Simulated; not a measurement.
**Cost against accuracy in the optics of BaTiO3**

How far do the settings move the optical read-outs of BaTiO3?

Calculated with an electronic-structure code; DFT, PBE, plane-wave PAW, default files, scalar-relativistic, independent-particle optical response without local fields.

### 1. Starting point

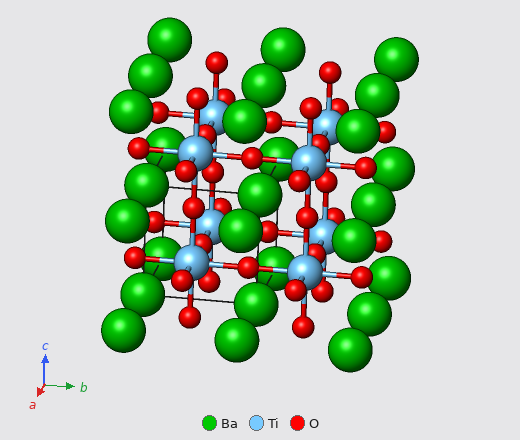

The cell as given, slightly off an axis (barium green, titanium blue, oxygen red). 2×2×2 cells are drawn. Some periodic images of atoms are drawn too.

As a file:

```cif
data_structure
_symmetry_space_group_name_H-M 'P 1'
_symmetry_Int_Tables_number 1
_cell_length_a 3.9998
_cell_length_b 3.9998
_cell_length_c 4.0180
_cell_angle_alpha 90.000
_cell_angle_beta 90.000
_cell_angle_gamma 90.000
_cell_volume 64.28
loop_
_atom_site_label
_atom_site_type_symbol
_atom_site_fract_x
_atom_site_fract_y
_atom_site_fract_z
_atom_site_occupancy
Ba1 Ba 0.00000 0.00000 0.00000 1
Ti2 Ti 0.50000 0.50000 0.50000 1
O3 O 0.00000 0.50000 0.50000 1
O4 O 0.50000 0.00000 0.50000 1
O5 O 0.50000 0.50000 0.00000 1
```

### 2. Spectrum

With the density converged, the vertical transitions are summed over the zone.

input.yaml

```yaml
crystal:
  lattice:
    - [3.9998, 0.0, 0.0]
    - [0.0, 3.9998, 0.0]
    - [0.0, 0.0, 4.018]
  atoms:
    - { symbol: Ba, position: [0.0, 0.0, 0.0] }
    - { symbol: Ti, position: [0.5, 0.5, 0.5] }
    - { symbol: O, position: [0.0, 0.5, 0.5] }
    - { symbol: O, position: [0.5, 0.0, 0.5] }
    - { symbol: O, position: [0.5, 0.5, 0.0] }
kpoints:
  mp_grid: { grid: [6, 6, 6] }
scf:
  occupations: { method: fixed }
hamiltonian:
  xc: pbe
  pseudopotentials: { kind: paw }
output:
  optics:
    e_range: [0, 22]
    de: 0.05
    sigma: 0.2
    nscf_kmesh: { grid: [8, 8, 8] }
    bands: { spectra_wanted_up_to: 22 }
```

The run is started by

```bash
$ dft run input.yaml --threads 4 --pin off --max-ram 8192MiB --backend cpu --events-out ev --progress --plain --runs-dir out
```

Numbers of over 12 decimals in the logs are rounded to 6 here.

The program printed:

```text
[...]
Crystal: 5 atoms, lattice volume = 64.282 Å³
Basis set: ecut = 420 eV, 1237 PW (Γ)
Bands: 25, of which v1, the nominal top of the filled ones, is band 20 counted from 1 (19 counted from 0)
[...]
Space group: P4/mmm (ITA 123), of the structure as read, at distance tolerance 4.0e-5 Å
k-points: 40 of 216
[...]
preconditioner: auto → Resta (q_TF=auto, 2.521 Å⁻¹)  ε∞=5.9  [insulator: Δε(μ)=1.781 eV  Ē_g=11.813 eV  n_scr=18 (ndim 8)  ℏωp=26.2 eV  f_vac=0.000  ε∞_Penn≈5.9]
[...]
SCF 1 converged in 10 iterations: F = -10159.562691 eV  dr2 = 6.83e-13
[...]
SCF converged after 10 iterations
Free energy (F): -10159.562691 eV
[...]
Fermi energy:    10.275771 eV
[...]
(head of the table of spectra)
# eps_inf(xx yy zz) = 6.846182 6.846182 6.825585
# eps_inf_bands = all
# eps_inf_summed_bands(xx yy zz) = 6.781645 6.781645 6.761468
# eps_inf_completed(xx yy zz) = 6.846182 6.846182 6.825585
# k_sum = mesh_cells
# eps2_relative_error = 0.0013
# eps_inf_relative_error = 0.0038
# f_sum_n_eff(xx yy zz) = 27.347550 27.347550 27.354705 of n_electrons = 40.000000
# f_sum_n_eff_momentum_only(xx yy zz) = 23.766451 23.766451 23.783463
# n_bands = 61
# n_bands_set_by = photon_energy
# valid_up_to_ev = 30.646963
# evaluated_top_ev = 91.350000
# all_electron_strengths = true
# band_completion = completed
# lanczos_steps = 7
# wanted_up_to_ev = 22.000000
# change_inside_cells = 0.0006 (estimated)
```

Wall time 22 s (4 threads of Arm Neoverse V2, shared host); peak memory 1.4 GiB.

Read-outs, printed or worked out from the files:

| Quantity | Value |
| --- | --- |
| electronic dielectric constant ε∞, mean over x, y and z (by symmetry where fewer were run) | 6.839 |
| absorption onset, first axis (α over 10⁴ cm⁻¹, or the direct gap if that lies higher) | 1.908 eV |
| main peak of Im epsilon, first axis | 4.127 eV |
| photocurrent from vertical transitions in a film 500 nm thick on a perfect mirror (two passes), AM1.5G, no front reflection, all carriers collected | 16.02 mA/cm² |
| least direct gap on the mesh | 1.908 eV |
| bands summed | 61 |
| spectra valid up to | 30.65 eV |
| program's estimate of the k-sum error in Im epsilon | 0.13 % |
| electrons in the f-sum | 27.35 |

Im ε against photon energy; read off at these points:

| photon energy (eV) | E ∥ x or y | E ∥ z |
| --- | --- | --- |
| 1.0 | 0 | 0 |
| 2.0 | 0.586 | 0.608 |
| 3.0 | 4.12 | 4.16 |
| 4.0 | 9.25 | 9.03 |
| 4.2 | 9.45 | 9.31 |
| 5.0 | 3.61 | 3.65 |
| 6.0 | 2.58 | 2.61 |
| 7.0 | 4.49 | 4.49 |
| 8.0 | 3.91 | 3.84 |
| 8.8 | 5.25 | 5.13 |
| 9.0 | 4.91 | 4.91 |
| 10.0 | 4.67 | 4.63 |
| 11.0 | 3.38 | 3.39 |
| 12.0 | 2.61 | 2.63 |
| 13.0 | 1.14 | 1.15 |
| 14.0 | 0.781 | 0.797 |
| 15.0 | 0.535 | 0.481 |
| 16.0 | 1.20 | 1.19 |
| 17.0 | 2.03 | 2.05 |
| 18.0 | 4.17 | 4.30 |
| 19.0 | 4.83 | 4.81 |
| 20.0 | 2.16 | 2.18 |
| 21.0 | 2.06 | 2.06 |
| 22.0 | 1.33 | 1.31 |

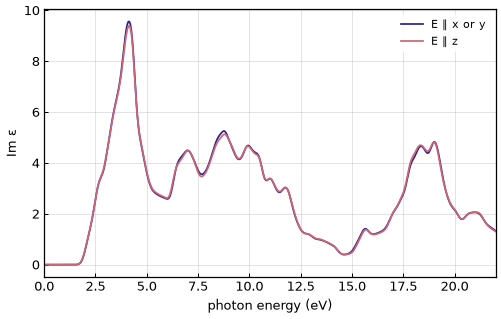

Im ε, plotted against photon energy.

The most distinct maxima of the Im ε (E ∥ x or y) lie at 4.15, 8.75 and 19.00 eV, the highest at 4.15 eV. 

### 3. Sum at the mesh points, 8×8×8

How good is the plain sum over mesh points?

input.yaml, as its differences from that of step 2:

```diff
@@ -24,2 +24,3 @@
     nscf_kmesh: { grid: [8, 8, 8] }
+    kdotp_interpolation: "off"
     bands: { spectra_wanted_up_to: 22 }
```

The program printed:

```text
[...]
Crystal: 5 atoms, lattice volume = 64.282 Å³
Basis set: ecut = 420 eV, 1237 PW (Γ)
Bands: 25, of which v1, the nominal top of the filled ones, is band 20 counted from 1 (19 counted from 0)
[...]
k-points: 40 of 216
[...]
SCF 1 converged in 10 iterations: F = -10159.562691 eV  dr2 = 6.83e-13
[...]
SCF converged after 10 iterations
Free energy (F): -10159.562691 eV
[...]
Fermi energy:    10.275771 eV
[...]
(head of the table of spectra)
# eps_inf(xx yy zz) = 6.851952 6.851952 6.831327
# eps_inf_bands = all
# eps_inf_summed_bands(xx yy zz) = 6.787415 6.787415 6.767210
# eps_inf_completed(xx yy zz) = 6.851952 6.851952 6.831327
# k_sum = mesh_points (output.optics.kdotp_interpolation: off)
# eps_inf_relative_error = 0.0104
# f_sum_n_eff(xx yy zz) = 27.338837 27.338837 27.362896 of n_electrons = 40.000000
# f_sum_n_eff_momentum_only(xx yy zz) = 23.761789 23.761789 23.790182
# n_bands = 61
# n_bands_set_by = photon_energy
# valid_up_to_ev = 30.646963
# evaluated_top_ev = 91.150000
# all_electron_strengths = true
# band_completion = completed
# lanczos_steps = 7
# wanted_up_to_ev = 22.000000
```

Wall time 9.8 s (4 threads); peak memory 0.61 GiB; 36 s of CPU time.

This step gave:

- electronic dielectric constant ε∞, mean over x, y and z (by symmetry where fewer were run): 6.845
- electrons in the f-sum: 27.34

The sum runs over mesh points 0.20 Å⁻¹ apart with no interpolation, so peaks are partly noise of the mesh and static values carry its error.

The Im ε, E ∥ x or y has structure finer than the step of the table below, so its rows give means over 1 eV, whole bins alone (the curve runs from 0 to 22 eV). Peaks (eV: height): base run 4.2: 9.56, 8.8: 5.25, 19.0: 4.83; sum at the mesh points, 8×8×8 3.3: 6.54, 4.0: 10.0, 6.8: 4.94, 9.1: 5.36, 18.9: 4.78.

The runs together, line E ∥ x or y. The Im ε, E ∥ x or y by photon energy; means over each step:

| photon energy (eV) | base run | sum at the mesh points, 8×8×8 |
| --- | --- | --- |
| 1 | 2.7e-5 | 1.5e-4 |
| 2 | 0.823 | 0.796 |
| 3 | 4.36 | 4.51 |
| 4 | 8.17 | 8.12 |
| 5 | 3.88 | 3.79 |
| 6 | 2.91 | 2.85 |
| 7 | 4.23 | 4.40 |
| 8 | 4.08 | 3.98 |
| 9 | 4.80 | 4.81 |
| 10 | 4.44 | 4.45 |
| 11 | 3.32 | 3.29 |
| 12 | 2.41 | 2.43 |
| 13 | 1.13 | 1.12 |
| 14 | 0.747 | 0.771 |
| 15 | 0.660 | 0.632 |
| 16 | 1.29 | 1.31 |
| 17 | 2.01 | 1.98 |
| 18 | 4.01 | 4.04 |
| 19 | 4.35 | 4.23 |
| 20 | 2.22 | 2.36 |
| 21 | 1.97 | 1.93 |

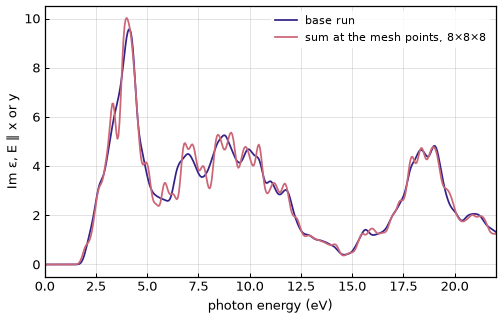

Im ε, E ∥ x or y against photon energy.

ε∞ hardly moves (6.839 to 6.845) and the least direct gap stays at 1.91 eV, in 45 % of the base run's time.

### 4. Norm-conserving files

Against step 2, at the same geometry, the potentials and the cutoff change.

Another family of potentials for the same physics.

This step: DFT, PBE, plane waves, norm-conserving files, scalar-relativistic, independent-particle optical response without local fields.

input.yaml, as its differences from that of step 3:

```diff
@@ -17,3 +17,3 @@
   xc: pbe
-  pseudopotentials: { kind: paw }
+  pseudopotentials: { kind: nc }
 output:
@@ -24,3 +24,2 @@
     nscf_kmesh: { grid: [8, 8, 8] }
-    kdotp_interpolation: "off"
     bands: { spectra_wanted_up_to: 22 }
```

The cutoff isn't typed and follows the default for these files.

The program printed:

```text
[...]
Crystal: 5 atoms, lattice volume = 64.282 Å³
Basis set: ecut = 1240 eV, 6395 PW (Γ)
Bands: 25, of which v1, the nominal top of the filled ones, is band 20 counted from 1 (19 counted from 0)
[...]
k-points: 40 of 216
[...]
SCF 1 converged in 10 iterations: F = -3780.650124 eV  dr2 = 4.01e-9
[...]
SCF converged after 10 iterations
Free energy (F): -3780.650124 eV
[...]
Fermi energy:    10.306875 eV
[...]
(head of the table of spectra)
# eps_inf(xx yy zz) = 6.850660 6.850660 6.830239
# eps_inf_bands = all
# eps_inf_summed_bands(xx yy zz) = 6.788118 6.788118 6.768046
# eps_inf_completed(xx yy zz) = 6.850660 6.850660 6.830239
# k_sum = mesh_cells
# eps2_relative_error = 0.0015
# eps_inf_relative_error = 0.0039
# f_sum_n_eff(xx yy zz) = 27.793114 27.793114 27.799604 of n_electrons = 40.000000
# f_sum_n_eff_momentum_only(xx yy zz) = 33.665418 33.665418 33.678572
# n_bands = 61
# n_bands_set_by = photon_energy
# valid_up_to_ev = 30.686158
# evaluated_top_ev = 91.400000
# band_completion = completed
# lanczos_steps = 12
# wanted_up_to_ev = 22.000000
# change_inside_cells = 0.0006 (estimated)
```

The job ended after 62 s (4 threads; peak memory 2.2 GiB; 4.1 min of CPU time).

Read-outs, printed or worked out from the files:

* electronic dielectric constant ε∞, mean over x, y and z (by symmetry where fewer were run): 6.844
* absorption onset, first axis (α over 10⁴ cm⁻¹, or the direct gap if that lies higher): 1.912 eV
* main peak of Im epsilon, first axis: 4.133 eV
* photocurrent from vertical transitions in a film 500 nm thick on a perfect mirror (two passes), AM1.5G, no front reflection, all carriers collected: 15.93 mA/cm²
* least direct gap on the mesh: 1.912 eV
* spectra valid up to: 30.69 eV
* program's estimate of the k-sum error in Im epsilon: 0.15 %
* electrons in the f-sum: 27.79

The runs together, line E ∥ x or y. Im ε, E ∥ x or y against photon energy; read off at these points:

| photon energy (eV) | base run | norm-conserving files |
| --- | --- | --- |
| 1.0 | 0 | 0 |
| 2.0 | 0.586 | 0.570 |
| 3.0 | 4.12 | 4.12 |
| 4.0 | 9.25 | 9.17 |
| 4.2 | 9.45 | 9.43 |
| 5.0 | 3.61 | 3.63 |
| 6.0 | 2.58 | 2.57 |
| 7.0 | 4.49 | 4.51 |
| 8.0 | 3.91 | 3.90 |
| 8.8 | 5.25 | 5.24 |
| 9.0 | 4.91 | 4.93 |
| 10.0 | 4.67 | 4.68 |
| 11.0 | 3.38 | 3.41 |
| 12.0 | 2.61 | 2.60 |
| 13.0 | 1.14 | 1.14 |
| 14.0 | 0.781 | 0.748 |
| 15.0 | 0.535 | 0.521 |
| 16.0 | 1.20 | 1.21 |
| 17.0 | 2.03 | 2.08 |
| 18.0 | 4.17 | 4.25 |
| 19.0 | 4.83 | 4.98 |
| 20.0 | 2.16 | 2.16 |
| 21.0 | 2.06 | 2.11 |
| 22.0 | 1.33 | 1.33 |

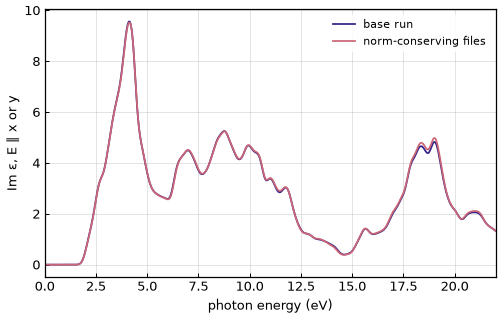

Im ε, E ∥ x or y against photon energy.

ε∞ stays at 6.84, the least direct gap stays at 1.91 eV, the onset stays at 1.91 eV and the main peak stays at 4.13 eV, at 2.9 times the base run's time.

### 5. All-electron LAPW

An all-electron basis checks the pseudopotential approximation; it sums at mesh points, without interpolation.

This step: DFT, PBE, all-electron LAPW, scalar-relativistic, independent-particle optical response without local fields.

input.yaml, as its differences from that of step 4:

```diff
@@ -17,3 +17,3 @@
   xc: pbe
-  pseudopotentials: { kind: nc }
+  pseudopotentials: { kind: all_electron, lapw: {} }
 output:
```

The program printed:

```text
[...]
Crystal: 5 atoms, lattice volume = 64.282 Å³
Basis set: ecut = 448.784849 eV, 1357 PW (Γ), exchange–correlation at level 2
Bands: 44, of which v1, the nominal top of the filled ones, is band 36 counted from 1 (35 counted from 0)
[...]
k-points: 40 of 216
[...]
SCF 1 converged in 14 iterations: F = -250758.803142 eV  dr2 = 6.58e-12
[...]
SCF converged after 14 iterations
Free energy (F): -250758.803142 eV
[...]
Fermi energy:    12.222828 eV
[...]
(head of the table of spectra)
# eps_inf(xx yy zz) = 6.832302 6.832302 6.812135
# eps_inf_bands = summed_not_served
# eps_inf_summed_bands(xx yy zz) = 6.832302 6.832302 6.812135
# eps_inf_relative_error = 0.0103
# f_sum_n_eff(xx yy zz) = 39.702809 39.702809 39.741939 of n_electrons = 72.000000
# n_bands = 82
# n_bands_set_by = photon_energy
# valid_up_to_ev = 32.645294
# evaluated_top_ev = 476.100000
```

Wall time 56 s (4 threads); peak memory 1.2 GiB.

Numbers from this step:

```
electronic dielectric constant ε∞, mean over x, y and z (by symmetry where fewer were run) : 6.826
least direct gap on the mesh                                                               : 1.904 eV
bands summed                                                                               : 82
spectra valid up to                                                                        : 32.65 eV
electrons in the f-sum                                                                     : 39.70
```

The sum runs over mesh points 0.20 Å⁻¹ apart with no interpolation, so peaks are partly noise of the mesh and static values carry its error.

The Im ε, E ∥ x or y has structure finer than the step of the table below, so its rows give means over 1 eV, whole bins alone (the curve runs from 0 to 22 eV). Peaks (eV: height): base run 4.2: 9.56, 8.8: 5.25, 19.0: 4.83; all-electron LAPW 3.3: 6.57, 4.0: 10.0, 6.8: 4.94, 9.1: 5.36, 18.9: 4.78.

The runs together, line E ∥ x or y. The Im ε, E ∥ x or y by photon energy; means over each step:

| photon energy (eV) | base run | all-electron LAPW |
| --- | --- | --- |
| 1 | 2.7e-5 | 1.7e-4 |
| 2 | 0.823 | 0.808 |
| 3 | 4.36 | 4.53 |
| 4 | 8.17 | 8.13 |
| 5 | 3.88 | 3.79 |
| 6 | 2.91 | 2.85 |
| 7 | 4.23 | 4.40 |
| 8 | 4.08 | 3.99 |
| 9 | 4.80 | 4.81 |
| 10 | 4.44 | 4.45 |
| 11 | 3.32 | 3.29 |
| 12 | 2.41 | 2.43 |
| 13 | 1.13 | 1.12 |
| 14 | 0.747 | 0.769 |
| 15 | 0.660 | 0.633 |
| 16 | 1.29 | 1.31 |
| 17 | 2.01 | 1.99 |
| 18 | 4.01 | 4.04 |
| 19 | 4.35 | 4.24 |
| 20 | 2.22 | 2.36 |
| 21 | 1.97 | 1.93 |

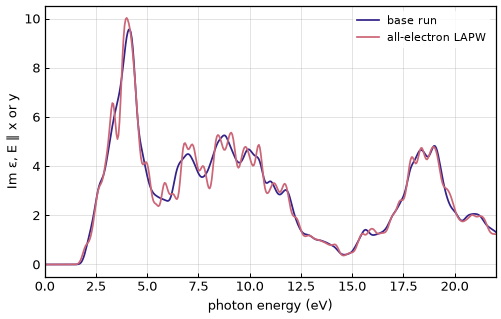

Im ε, E ∥ x or y against photon energy.

ε∞ goes from 6.84 to 6.83 and the least direct gap goes from 1.91 to 1.90 eV, at 2.6 times the base run's time. This run lacks the estimate for the higher bands; the summed bands alone gave 6.77 in the other. Part of this change is the error of a sum at mesh points without interpolation, not the method.

### 6. The ladder

Times are for 4 threads of Arm Neoverse V2, shared host. The runs compared:

| no. | run | electronic dielectric constant ε∞, mean over x, y and z (by symmetry where fewer were run) | least direct gap on the mesh (eV) | time | memory (GiB) |
| --- | --- | --- | --- | --- | --- |
| 1 | spectrum | 6.839 | 1.908 | 22 s | 1.4 |
| 2 | sum at the mesh points, 8×8×8 (k not converged) | 6.845 | 1.908 | 9.8 s | 0.61 |
| 3 | norm-conserving files | 6.844 | 1.912 | 62 s | 2.2 |
| 4 | all-electron LAPW (k not converged) | 6.826 | 1.904 | 56 s | 1.2 |

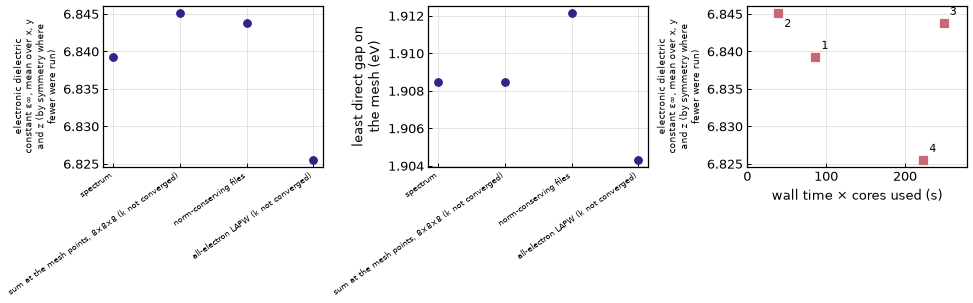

The series as plots; the last panel sets the first result against cost, with the runs numbered as in the table.

### 7. Summary of results

```json
{"electronic dielectric constant ε∞, mean over x, y and z (by symmetry where fewer were run) (independent particles)": "6.84", "absorption onset, first axis (α over 10⁴ cm⁻¹, or the direct gap if that lies higher)": "1.91 eV", "main peak of Im epsilon, first axis": "4.13 eV", "photocurrent from vertical transitions in a film 500 nm thick on a perfect mirror (two passes), AM1.5G, no front reflection, all carriers collected": "16.0 mA/cm²"}
```

ε∞ changes by under 1 % in “all-electron LAPW, against the summed bands alone”, “sum at the mesh points, 8×8×8” and “norm-conserving files”. Absorption passes 10⁴ cm⁻¹ from the direct gap on, 1.91 eV, inside the visible range. Excitons and phonon-assisted transitions are missing, and so are local fields; PBE gaps are as a rule too small, which pulls the onset down and ε∞ up. In the base run ε includes the program's bounded estimate of what the bands above those summed add. Spin-orbit coupling is left out although heavy atoms are present.

[Logs are printed without paths, hosts, clocks, repeated set-up lines and the standing remarks that a program may print on its own settings, such as how far it seeks lower states.]

[Hosts, paths, dates, database ids (printed as entryN), source tags and the programs' standing remarks are cut or masked in the printed files.]
